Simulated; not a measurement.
## Atomic calculation, with input and output: Sm⁴⁺

The samarium ion Sm⁴⁺ in the configuration [Xe] 4f4 (high spin). Computed at this level: scalar-relativistic Kohn-Sham, PBE, spin-polarised, spherical densities, finite nucleus (the in-house radial solver).

Input:
```
Z 62
configuration [Xe] 4f4 6s0 5d0 6p0 5f0
relativity scalar-relativistic
functional pbe,pbe
spin polarised
nucleus finite rms 5.0819 fm
c 137.035999084
```

Energies in input and log are in hartree, lengths in bohr (the nuclear radius in fm).

The program's output:
```
1s      1   1.0000       -1717.05971792
2s      1   1.0000        -282.21015520
2p      1   3.0000        -251.96040457
3s      1   1.0000         -63.42309124
3p      1   3.0000         -53.96511789
3d      1   5.0000         -41.14731083
4s      1   1.0000         -14.20625018
4p      1   3.0000         -11.08422082
4d      1   5.0000          -6.69849782
4f      1   4.0000          -1.95627671
5s      1   1.0000          -3.22953529
5p      1   3.0000          -2.40744722
6s      1   0.0000          -1.15066727
5d      1   0.0000          -1.36454487
6p      1   0.0000          -0.92261983
5f      1   0.0000          -0.60997593
1s      2   1.0000       -1717.05972231
2s      2   1.0000        -282.20930210
2p      2   3.0000        -251.95983740
3s      2   1.0000         -63.36790973
3p      2   3.0000         -53.91024203
3d      2   5.0000         -41.10508257
4s      2   1.0000         -14.07137110
4p      2   3.0000         -10.95004278
4d      2   5.0000          -6.56571477
4f      2   0.0000          -1.83517311
5s      2   1.0000          -3.16261338
5p      2   3.0000          -2.35747562
6s      2   0.0000          -1.13796690
5d      2   0.0000          -1.33920322
6p      2   0.0000          -0.91300461
5f      2   0.0000          -0.60362772
Etot -10423.604798673085
Ekin 11141.317127927203
Encl -25265.41142832548
Eh 3934.058491744272
Exc -233.56899001908124
err 9.317552443398665e-09
it 15
```

Orbitals:

```tsv
orbital	occupation	energy (eV)	⟨r⟩ (bohr)	outer maximum (bohr)
1s down	1	−46723.6	0.02274	0.0145
1s up	1	−46723.6	0.02274	0.0145
2s up	1	−7679.3	0.09702	0.0822
2s down	1	−7679.3	0.09702	0.0822
2p up	3	−6856.2	0.08548	0.0664
2p down	3	−6856.2	0.08548	0.0664
3s up	1	−1725.8	0.2550	0.234
3s down	1	−1724.3	0.2549	0.234
3p up	3	−1468.5	0.2534	0.229
3p down	3	−1467.0	0.2532	0.229
3d up	5	−1119.7	0.2311	0.188
3d down	5	−1118.5	0.2309	0.188
4s up	1	−386.572	0.5772	0.539
4s down	1	−382.902	0.5772	0.539
4p up	3	−301.617	0.6101	0.562
4p down	3	−297.966	0.6101	0.562
4d up	5	−182.275	0.6629	0.585
4d down	5	−178.662	0.6636	0.585
5s up	1	−87.880	1.337	1.22
5s down	1	−86.059	1.350	1.23
5p up	3	−65.510	1.514	1.36
5p down	3	−64.150	1.532	1.38
4f up	4	−53.233	0.8402	0.594
4f down	0	−49.938	0.8570	0.596
5d up	0	−37.131	1.986	1.72
5d down	0	−36.442	2.016	1.74
6s up	0	−31.311	2.906	2.76
6s down	0	−30.966	2.932	2.79
```

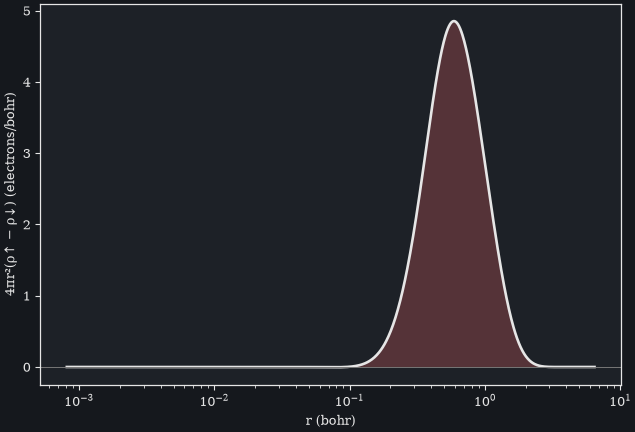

Figure 1. The radial spin density. The curve integrates to 4 unpaired electrons, held by 4f (+4). Its largest value, 4.85 electrons/bohr, lies near r = 0.59 bohr. Regions of the opposite sign are negligible.

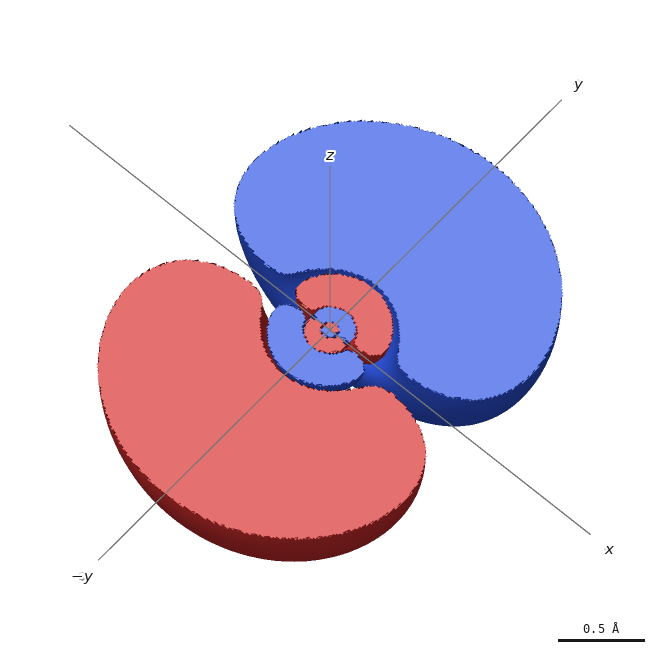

Figure 2. The 5p(y) orbital of down spin. The radial function comes from the spherical calculation and is multiplied by a real spherical harmonic; the overall sign is chosen so that the largest lobe of P(r) is positive; at the scalar-relativistic level it is the large component. The surface of constant |ψ| that holds about 95 % of the electron is drawn, blue where ψ is positive and red where it is negative, with the half in front of the xy plane cut away and the cut face painted. It has the nodal plane xz and 3 radial nodes, at r = 0.0983, 0.290 and 0.728 bohr. The outermost maximum of P² lies at 1.38 bohr, ⟨r⟩ = 1.53 bohr, 90 % of the charge lies within 2.21 bohr, and the eigenvalue is −64.2 eV, with 3 electrons in the shell for this spin.

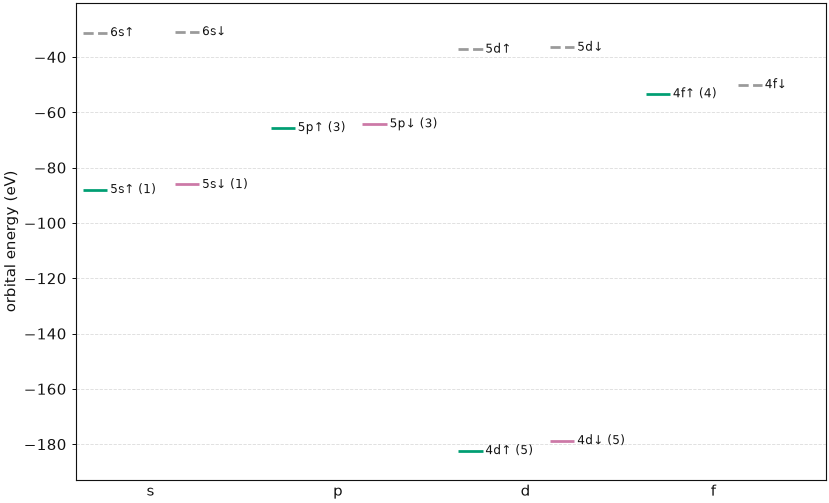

Figure 3. The outer levels are drawn by angular momentum (occupations in brackets, up spins at the left of each column and down spins at the right, empty levels dashed). The highest occupied level is 4f up at −53.2 eV. The highest 5 occupied levels, from the top down, are 4f up (−53.2 eV), 5p down (−64.2 eV), 5p up (−65.5 eV), 5s down (−86.1 eV), 5s up (−87.9 eV). The lowest empty level drawn is 4f down at −49.9 eV. The largest exchange splitting (down less up) among the shells drawn in both spins is that of 4d, 3.61 eV.

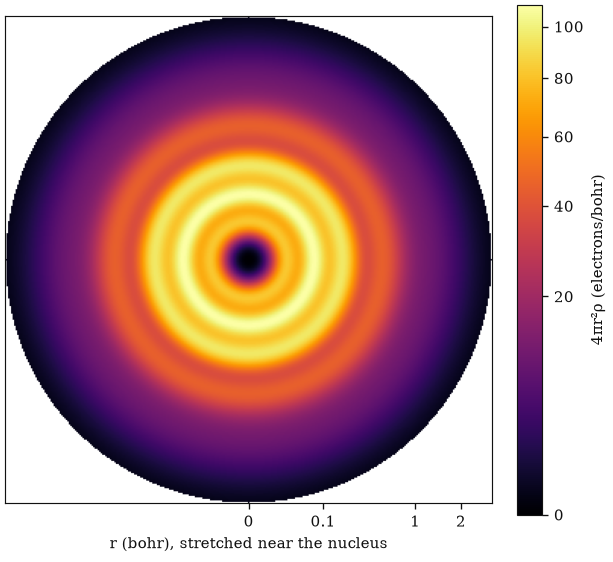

Figure 4. The radial density 4πr²ρ as a disc about the nucleus, with the radius drawn as r to the power 0.35. There are 4 maxima, at r = 0.0158, 0.0699, 0.196 and 0.538 bohr, parted by minima at 0.0302, 0.129 and 0.390 bohr, inside which lie 1.9, 11.2 and 29.2 electrons. The configuration has 5 principal shells, so not every shell has a maximum of its own.

Results in brief:

```tsv
quantity	value
outcome	converged
total energy	−10423.6048 hartree
kinetic energy	11141.3171 hartree
electron–nucleus energy	−25265.4114 hartree
Hartree energy	3934.0585 hartree
exchange–correlation energy	−233.568990 hartree
radius at density 0.001 e/bohr³	3.16 bohr
SCF iterations	15
hardware	1 CPU thread, shared host
```

The run behind this took 0.27 s (wall time) on one thread (processor not recorded).
